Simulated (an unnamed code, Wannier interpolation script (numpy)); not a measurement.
## IrPt: Hall response under strain

How sensitive is the Hall response of IrPt to the lattice?

Main program and level: unnamed code; PBE, plane waves, spinors with spin–orbit coupling; Wannier interpolation.

### 1. Starting point

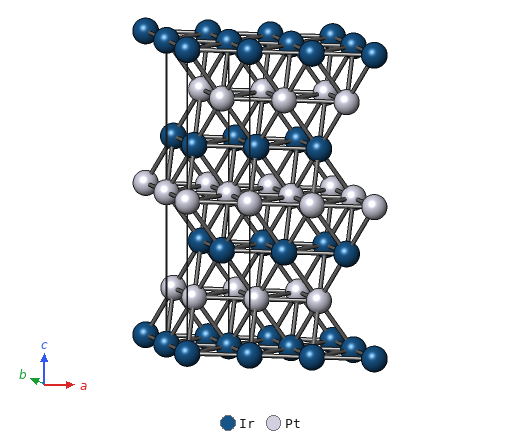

The cell as given, slightly off an axis (iridium blue, platinum light grey). 3×2×1 cells are drawn. This picture shows the conventional cell, with its axes. Some periodic images of atoms are drawn too.

As a file:

```cif
data_structure
_symmetry_space_group_name_H-M 'P 1'
_symmetry_Int_Tables_number 1
_cell_length_a 4.7783
_cell_length_b 4.7783
_cell_length_c 4.7783
_cell_angle_alpha 33.884
_cell_angle_beta 33.884
_cell_angle_gamma 33.884
_cell_volume 30.22
loop_
_atom_site_label
_atom_site_type_symbol
_atom_site_fract_x
_atom_site_fract_y
_atom_site_fract_z
_atom_site_occupancy
Ir1 Ir 0.00000 0.00000 0.00000 1
Pt2 Pt 0.50000 0.50000 0.50000 1
```

The cell is taken from the Materials Project. The cell comes from a database of computed structures and need not be a phase that has been made.

### 2. The state with spin–orbit coupling, the unnamed code

Without spin–orbit coupling the spin Hall conductivity of a non-magnetic crystal vanishes, so the run uses two-component states. It also sets the energy scale for the windows of the Wannier step. A path through the zone is solved too, as a test for the model.

File input.yaml:

```yaml
crystal:
  lattice:
    - [1.3924249017, 0.8039168918, 4.4996969227]
    - [-1.3924249017, 0.8039168918, 4.4996969227]
    - [0.0, -1.6078337837, 4.4996969227]
  atoms:
    - { symbol: Ir, position: [0.0, 0.0, 0.0] }
    - { symbol: Pt, position: [0.5, 0.5, 0.5] }
kpoints:
  mp_grid: { grid: [9, 9, 9] }
  band_path:
    path:
      - [0.0, 0.0, 0.0]
      - [0.5, 0.5, 0.5]
      - [0.8120536812, 0.1879463188, 0.5]
      - [0.5, -0.1879463188, 0.1879463188]
      - [0.5, 0.0, 0.0]
      - [0.0, 0.0, 0.0]
    npoints: 15
scf:
  occupations: { method: fermi_dirac, width: 0.05 }
  n_extra_bands: 19
  max_iter: 120
hamiltonian:
  xc: pbe
magnetization:
  noncollinear: true
  spin_orbit: true
output:
  write_bands: true
  eigenvalues: true
checkpoint:
  write: ck
```

Started as:

```console
dft run input.yaml --threads 4 --pin off --max-ram 9216MiB --backend cpu --events-out ev --progress --plain --runs-dir out
```

Numbers of over 12 decimals in the logs are rounded to 6 here.

What it wrote:

```text
[...]
k-point 0: bands = [... 31 lower, 22.3056, 22.4057, 22.4057, 22.9730, 22.9730, 23.8660, 23.8660, 24.4634, ... 15 higher]
  k-point 1: bands = [... 31 lower, 21.5591, 22.1507, 22.1507, 22.4736, 22.4736, 23.9709, 23.9709, 25.9133, ... 15 higher]
  k-point 2: bands = [... 31 lower, 21.0751, 21.8076, 21.8076, 22.8973, 22.8973, 23.5906, 23.5906, 27.5918, ... 15 higher]
  k-point 84: bands = [... 31 lower, 21.3044, 21.6008, 21.6008, 22.0403, 22.0403, 23.1814, 23.1814, 23.6526, ... 15 higher]
[key lines of the parts left out:]
SCF converged after 9 iterations
Magnetization: |M| = 0.0000 μB,  M = (+0.0000, +0.0000, +0.0000) μB
Free energy (F): -24524.661520 eV
Fermi energy:    23.672283 eV
```

Run time: 6.9 s. Hardware: 4 threads of Intel Xeon Platinum 8488C (Sapphire Rapids), shared host; peak memory 0.6 GiB; 23 s of CPU time.

This step gave:

| Quantity | Value |
| --- | --- |
| Fermi energy | 23.67 eV |

The run, held to time reversal, converged; its Fermi energy lies at 23.67 eV on this program's zero.

### 3. Wannier functions

Hall sums need up to millions of k-points, far too many to solve directly. Wannier functions carry the Hamiltonian from a coarse mesh to any point. States in the frozen window are kept exactly on the mesh, and the wide outer window gives the s and p orbitals states to project on.

Trial orbitals: Ir 6s, Ir 6p, Ir 5d, Pt 6s, Pt 6p and Pt 5d (36 spinor functions). The windows are counted from the Fermi energy of the run before: outer to 40.7 eV above it, frozen to 3.0 eV.

input.yaml, the sections that differ from step 2:

```yaml
kpoints:
  mp_grid: { grid: [9, 9, 9] }
checkpoint:
  read: ck
output:
  wannier:
    kmesh: [6, 6, 6]
    projections:
      - { species: Ir, l: s, shell: 6 }
      - { species: Ir, l: p, shell: 6 }
      - { species: Ir, l: d, shell: 5 }
      - { species: Pt, l: s, shell: 6 }
      - { species: Pt, l: p, shell: 6 }
      - { species: Pt, l: d, shell: 5 }
    seedname: w
    disentanglement: { window: [13.1, 64.38], frozen_window: [13.1, 26.67] }
# crystal, scf, hamiltonian, magnetization: as in step 2
```

What it wrote:

```text
[...]
Ir: the file doesn't list 6p, so it is added from the neutral free atom; the dataset's partial waves leave at most 2.8e-2 of an orbital's norm unspanned inside its sphere
Pt: the file doesn't list 6p, so it is added from the neutral free atom; the dataset's partial waves leave at most 1.5e-2 of an orbital's norm unspanned inside its sphere
[...]
k-point 0: bands = [... 31 lower, 22.3056, 22.4057, 22.4057, 22.9730, 22.9730, 23.8660, 23.8660, 24.4634, ... 15 higher]
  k-point 1: bands = [... 31 lower, 21.5591, 22.1507, 22.1507, 22.4736, 22.4736, 23.9709, 23.9709, 25.9133, ... 15 higher]
  k-point 2: bands = [... 31 lower, 21.0751, 21.8076, 21.8076, 22.8973, 22.8973, 23.5906, 23.5906, 27.5918, ... 15 higher]
  k-point 84: bands = [... 31 lower, 21.3044, 21.6008, 21.6008, 22.0403, 22.0403, 23.1814, 23.1814, 23.6526, ... 15 higher]
[key lines of the parts left out:]
SCF converged after 3 iterations
Magnetization: |M| = 0.0000 μB,  M = (+0.0000, +0.0000, +0.0000) μB
Free energy (F): -24524.661520 eV
Fermi energy:    23.672286 eV
```

Run time: 28 s. Hardware: 4 threads; peak memory 1.5 GiB.

The run wrote the overlaps, projections and energies for the next step.

### 4. Interpolation on dense meshes

The spin Berry curvature peaks sharply where spin–orbit coupling splits states near the Fermi energy, so the sum is repeated on finer meshes, and a temperature smooths the occupation step.

A script picks the subspace from the projections, lowers the spread by a short descent, and takes spin and orbital operators from the orthonormalised projections. Pairs of states closer than 0.02 eV are damped in the spin and orbital sums (the key broadening serves the optics alone). Meshes are rounded to multiples of the Wannier mesh, and the results are averaged over the point group, which imposes its zeros and equalities. The tops of the windows are set anew from the energies on the Wannier mesh. 

File berry.in:

```
seed = w
model = projections
fermi_energy = 23.67228
temperature = 300
threads = 4
electrons = 19
meshes = 18 18 18  36 36 36  54 54 54
reduce_mesh = true
outer_window = 13.1 63.83
frozen_window = 13.1 26.67
subspace_iterations = 15
spread_steps = 150
start = atomic
broadening = 0.1
bands_file = bands.tsv
path = 0 0 0  0.5 0.5 0.5  0.81205368 0.18794632 0.5  0.5 -0.18794632 0.18794632  0.5 -0 -0  0 0 0
check_window = 1.5
```

Started as:

```console
python berry.py berry.in
```

What it wrote:

```text
Wannier interpolation of Berry-phase quantities

 bands 88, functions 36, k-points 216 (6 6 6), neighbours 8
 states in the outer window: 64 to 70; frozen: 20 to 24
 subspace: Omega_I = 30.3013 A^2 after 15 iterations; least singular value of the projections 7.17e-02; spread descent 150 steps; share on the trial orbitals 0.9916
 total spread 39.3792 A^2
   n      centre (A)                     spread (A^2)
   1    0.1270    0.6583   -0.1540     1.1840
   2   -0.6495    0.1615    0.1490     1.1728
   3    0.0538    0.1152    0.6950     1.2881
   4   -0.0599   -0.0615   -0.7428     1.3034
   5   -0.7225    0.0816   -0.0343     1.2651
   6    0.6650    0.1276    0.1352     1.2167
[...]
sums are averaged over 24 operations of the point group (12 with time reversal)
 Fermi level of the model for 19 electrons at 300 K: 23.6853 eV (+13 meV from the typed one)

 bands on the path within 1.5 eV of the Fermi level: miss against the run's own, r.m.s. 3.6 meV, largest 17 meV (812 levels)
 model ready after 87 s

 anomalous Hall conductivity at the Fermi level (S/cm)
   mesh            T = 0: yz          zx          xy    |  T: yz          zx          xy       seconds   points summed
   18   18   18          0.0         0.0         0.0  |         0.0         0.0         0.0       6.2      5832
   36   36   36          0.0         0.0         0.0  |         0.0         0.0         0.0       7.4      6912
   54   54   54          0.0         0.0         0.0  |         0.0         0.0         0.0      16.0     18360
 mesh 18 18 18: spin Hall z:xy x:yz y:zx     790.1    1304.4    1041.2; orbital    2631.3    3292.7    3784.7; Nernst   0.000   0.000   0.000
 mesh 36 36 36: spin Hall z:xy x:yz y:zx     748.2    1255.1    1011.0; orbital    2652.3    3312.5    3760.8; Nernst   0.000   0.000   0.000
 mesh 54 54 54: spin Hall z:xy x:yz y:zx     751.7    1242.8     991.3; orbital    2658.6    3314.5    3786.5; Nernst   0.000   0.000   0.000
 largest part removed by the averaging on the shifted mesh 18 18 18 (noise of model and mesh): ahc 9, shc 36, ohc 73

 at the Fermi level, T = 300 K: states below 18.998, density of states 2.677 /eV a cell
[...]
plasma energies xx yy zz (eV):    7.116    7.116    7.342
[...]
spin Hall conductivity ((hbar/e) S/cm); rows current, columns field
   x       -11.7        0.0        0.0
             0.0       11.7     1242.8
             0.0     -991.3        0.0
   y         0.0       11.7    -1242.8
            11.7        0.0        0.0
           991.3        0.0        0.0
   z         0.0      751.7        0.0
          -751.7        0.0        0.0
             0.0        0.0        0.0
 orbital (atom-centred) Hall conductivity ((hbar/e) S/cm); rows current, columns field
   x       -34.9        0.0        0.0
             0.0       34.9     3314.5
             0.0    -3786.5        0.0
   y         0.0       34.9    -3314.5
            34.9        0.0        0.0
          3786.5        0.0        0.0
   z         0.0     2658.6        0.0
         -2658.6        0.0        0.0
             0.0        0.0        0.0
[...]
done after 117 s
```

It took 2 min on 4 threads; peak memory 1 GiB; 3.5 min of CPU time.

The model follows the run's bands within 1.5 eV of the Fermi energy to 3.6 meV r.m.s. and 17 meV at worst, inside the 50 and 400 meV that were set as limits.

On the meshes from coarse to fine the spin Hall component z:xy at 300 K reads 790, 748 and 752 (hbar/e) S/cm. The last step changes it by under 1 %, so at the Fermi energy the sum has settled for this model.

T = 300 K, mesh [54, 54, 54]. Spin Hall conductivity against shift of the Fermi energy, zero at the neutral filling; values in (hbar/e) S/cm:

```csv
shift of the Fermi energy (eV),z:xy,x:yz,y:zx
-1.4,-336,-365,-346
-1.2,1.90,-311,-253
-1.0,134,-212,-119
-0.8,332,-120,21.2
-0.6,597,-6.40,121
-0.4,857,183,233
-0.2,695,647,559
0.0,752,1243,991
0.2,1128,1768,1340
0.4,1579,2127,1762
0.6,1796,2085,1865
0.8,1786,1887,1680
1.0,1646,1889,1551
1.2,1512,1711,1433
1.4,1296,1348,1231
```

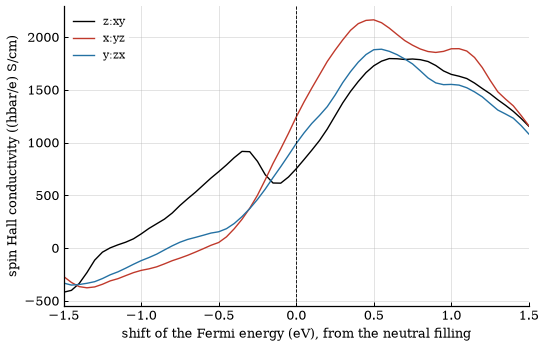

Spin Hall conductivity against shift of the Fermi energy.

### 5. The state with spin–orbit coupling, the unnamed code

The cell is changed (volume strain -0.030, counted from the unstrained cell), and the chain is run anew.

The cell differs from the one that the last finished run ended in (a 4.778 → 4.730 Å, b 4.778 → 4.730 Å, c 4.778 → 4.730 Å).

input.yaml, the sections that differ from step 3:

```yaml
crystal:
  lattice:
    - [1.37835904, 0.79579596, 4.45424233]
    - [-1.37835904, 0.79579596, 4.45424233]
    - [0.0, -1.59159193, 4.45424233]
  atoms:
    - { symbol: Ir, position: [0.0, 0.0, 0.0] }
    - { symbol: Pt, position: [0.5, 0.5, 0.5] }
kpoints:
  mp_grid: { grid: [9, 9, 9] }
  band_path:
    path:
      - [0.0, 0.0, 0.0]
      - [0.5, 0.5, 0.5]
      - [0.8120536812, 0.1879463188, 0.5]
      - [0.5, -0.1879463186, 0.1879463188]
      - [0.4999999996, -2.0e-10, -4.0e-10]
      - [0.0, 0.0, 0.0]
    npoints: 15
output:
  write_bands: true
  eigenvalues: true
checkpoint:
  write: ck
# scf, hamiltonian, magnetization: as in step 3
```

Started as:

```console
dft run input.yaml --threads 4 --pin off --max-ram 9216MiB --backend cpu --events-out ev --progress --plain --runs-dir out
```

What it wrote:

```text
[...]
Crystal: 2 atoms, lattice volume = 29.315 Å³
Basis set: ecut = 420 eV, 555 PW (Γ), FFT grids on a1−a3, a2−a3, a3
Bands: 54, of which v1, the nominal top of the filled ones, is band 35 counted from 1 (34 counted from 0)
Symmetry: 12 space group operations + 12 with time reversal
[...]
k-points: 85 of 729
[...]
k-point 0: bands = [... 31 lower, 23.1864, 23.2870, 23.2870, 23.8224, 23.8224, 24.8477, 24.8477, 25.4468, ... 15 higher]
  k-point 1: bands = [... 31 lower, 22.3915, 23.0159, 23.0159, 23.3579, 23.3579, 24.9409, 24.9409, 26.9222, ... 15 higher]
  k-point 2: bands = [... 31 lower, 21.8829, 22.6544, 22.6544, 23.8029, 23.8029, 24.5343, 24.5343, 28.6583, ... 15 higher]
  k-point 84: bands = [... 31 lower, 22.1192, 22.4429, 22.4429, 22.9013, 22.9013, 24.1017, 24.1017, 24.5915, ... 15 higher]
[key lines of the parts left out:]
SCF converged after 9 iterations
Magnetization: |M| = 0.0000 μB,  M = (+0.0000, +0.0000, +0.0000) μB
Free energy (F): -24524.637499 eV
Fermi energy:    24.621212 eV
```

Run time: 6 s. Hardware: 4 threads; peak memory 0.66 GiB.

Read from the output:

```
Fermi energy : 24.62 eV
```

The run, held to time reversal, converged; its Fermi energy lies at 24.62 eV on this program's zero.

### 6. The Wannier set

The Wannier step is made anew for this run.

Trial orbitals: Ir 6s, Ir 6p, Ir 5d, Pt 6s, Pt 6p and Pt 5d (36 spinor functions). The windows are counted from the Fermi energy of the run before: outer to 41.5 eV above it, frozen to 3.0 eV.

input.yaml, the sections that differ from step 5:

```yaml
kpoints:
  mp_grid: { grid: [9, 9, 9] }
checkpoint:
  read: ck
output:
  wannier:
    kmesh: [6, 6, 6]
    projections:
      - { species: Ir, l: s, shell: 6 }
      - { species: Ir, l: p, shell: 6 }
      - { species: Ir, l: d, shell: 5 }
      - { species: Pt, l: s, shell: 6 }
      - { species: Pt, l: p, shell: 6 }
      - { species: Pt, l: d, shell: 5 }
    seedname: w
    disentanglement: { window: [13.72, 66.16], frozen_window: [13.72, 27.62] }
# crystal, scf, hamiltonian, magnetization: as in step 5
```

What it wrote:

```text
[...]
Crystal: 2 atoms, lattice volume = 29.315 Å³
Basis set: ecut = 420 eV, 555 PW (Γ), FFT grids on a1−a3, a2−a3, a3
Bands: 54, of which v1, the nominal top of the filled ones, is band 35 counted from 1 (34 counted from 0)
Symmetry: 12 space group operations + 12 with time reversal
[...]
k-points: 85 of 729
[...]
k-point 0: bands = [... 31 lower, 23.1864, 23.2870, 23.2870, 23.8224, 23.8224, 24.8477, 24.8477, 25.4468, ... 15 higher]
  k-point 1: bands = [... 31 lower, 22.3915, 23.0159, 23.0159, 23.3579, 23.3579, 24.9409, 24.9409, 26.9222, ... 15 higher]
  k-point 2: bands = [... 31 lower, 21.8829, 22.6544, 22.6544, 23.8029, 23.8029, 24.5343, 24.5343, 28.6583, ... 15 higher]
  k-point 84: bands = [... 31 lower, 22.1192, 22.4429, 22.4429, 22.9013, 22.9013, 24.1017, 24.1017, 24.5915, ... 15 higher]
[key lines of the parts left out:]
SCF converged after 3 iterations
Magnetization: |M| = 0.0000 μB,  M = (+0.0000, +0.0000, +0.0000) μB
Free energy (F): -24524.637499 eV
Fermi energy:    24.621219 eV
```

It took 27 s on 4 threads; peak memory 1.5 GiB.

The run wrote the overlaps, projections and energies for the next step.

### 7. Sums over the zone

The script again builds its own model from the overlaps and sums it.

File berry.in:

```
seed = w
model = projections
fermi_energy = 24.62121
temperature = 300
threads = 4
electrons = 19
meshes = 18 18 18  36 36 36  54 54 54
reduce_mesh = true
outer_window = 13.72 65.27
frozen_window = 13.72 27.62
subspace_iterations = 15
spread_steps = 150
start = atomic
broadening = 0.1
bands_file = bands.tsv
path = 0 0 0  0.5 0.5 0.5  0.81205368 0.18794632 0.5  0.5 -0.18794632 0.18794632  0.5 -2e-10 -4e-10  0 0 0
check_window = 1.5
```

Started as:

```console
python berry.py berry.in
```

What it wrote:

```text
Wannier interpolation of Berry-phase quantities

 bands 88, functions 36, k-points 216 (6 6 6), neighbours 8
 states in the outer window: 64 to 70; frozen: 20 to 24
 subspace: Omega_I = 30.1738 A^2 after 15 iterations; least singular value of the projections 6.79e-02; spread descent 150 steps; share on the trial orbitals 0.9914
 total spread 39.3843 A^2
   n      centre (A)                     spread (A^2)
   1    0.6576   -0.1843   -0.1716     1.1575
   2   -0.6857   -0.1917   -0.1884     1.1974
   3    0.0706   -0.0532    0.7385     1.2773
   4   -0.0081   -0.0675    0.7298     1.3392
   5   -0.6666   -0.1732   -0.1774     1.1771
   6    0.6889   -0.1822   -0.1831     1.2134
[...]
sums are averaged over 24 operations of the point group (12 with time reversal)
 Fermi level of the model for 19 electrons at 300 K: 24.6365 eV (+15 meV from the typed one)

 bands on the path within 1.5 eV of the Fermi level: miss against the run's own, r.m.s. 3.5 meV, largest 16 meV (740 levels)
 model ready after 78 s

 anomalous Hall conductivity at the Fermi level (S/cm)
   mesh            T = 0: yz          zx          xy    |  T: yz          zx          xy       seconds   points summed
   18   18   18          0.0         0.0         0.0  |         0.0         0.0         0.0       5.2      5832
   36   36   36          0.0         0.0         0.0  |         0.0         0.0         0.0       5.8      6912
   54   54   54          0.0         0.0         0.0  |         0.0         0.0         0.0      15.3     18360
 mesh 18 18 18: spin Hall z:xy x:yz y:zx     761.3    1265.1    1009.0; orbital    2664.8    3424.2    3955.5; Nernst   0.000   0.000   0.000
 mesh 36 36 36: spin Hall z:xy x:yz y:zx     738.4    1210.8     970.7; orbital    2683.9    3447.6    3920.5; Nernst   0.000   0.000   0.000
 mesh 54 54 54: spin Hall z:xy x:yz y:zx     736.9    1191.2     950.0; orbital    2682.1    3450.1    3937.6; Nernst   0.000   0.000   0.000
 largest part removed by the averaging on the shifted mesh 18 18 18 (noise of model and mesh): ahc 16, shc 42, ohc 80

 at the Fermi level, T = 300 K: states below 18.998, density of states 2.532 /eV a cell
[...]
plasma energies xx yy zz (eV):    7.398    7.398    7.654
[...]
spin Hall conductivity ((hbar/e) S/cm); rows current, columns field
   x       -11.9        0.0        0.0
             0.0       11.9     1191.2
             0.0     -950.0        0.0
   y         0.0       11.9    -1191.2
            11.9        0.0        0.0
           950.0        0.0        0.0
   z         0.0      736.9        0.0
          -736.9        0.0        0.0
             0.0        0.0        0.0
 orbital (atom-centred) Hall conductivity ((hbar/e) S/cm); rows current, columns field
   x       -78.6        0.0        0.0
             0.0       78.6     3450.1
             0.0    -3937.6        0.0
   y         0.0       78.6    -3450.1
            78.6        0.0        0.0
          3937.6        0.0        0.0
   z         0.0     2682.1        0.0
         -2682.1        0.0        0.0
             0.0        0.0        0.0
[...]
done after 104 s
```

It took 1.7 min on 4 threads; peak memory 1 GiB.

The model follows the run's bands within 1.5 eV of the Fermi energy to 3.5 meV r.m.s. and 16 meV at worst, inside the 50 and 400 meV that were set as limits.

On the meshes from coarse to fine the spin Hall component z:xy at 300 K reads 761, 738 and 737 (hbar/e) S/cm. The last step changes it by under 1 %, so at the Fermi energy the sum has settled for this model.

(Continued in part 2 of 2.)

[Logs and program files are shortened in this print: banners, set-up blocks, solver, clock and traceback lines can be left out without a mark of their own.]

[Logs are printed without paths, hosts, clocks, repeated set-up lines and the standing remarks that a program may print on its own settings, such as how far it seeks lower states.]

[Hosts, paths, dates, database ids (printed as entryN), source tags and the programs' standing remarks are cut or masked in the printed files.]

[Where a cell is said to come from a database of computed structures, the database is the Materials Project.]

[Lattice constants of own cells that a recipe calls measured were typed without a cited source.]
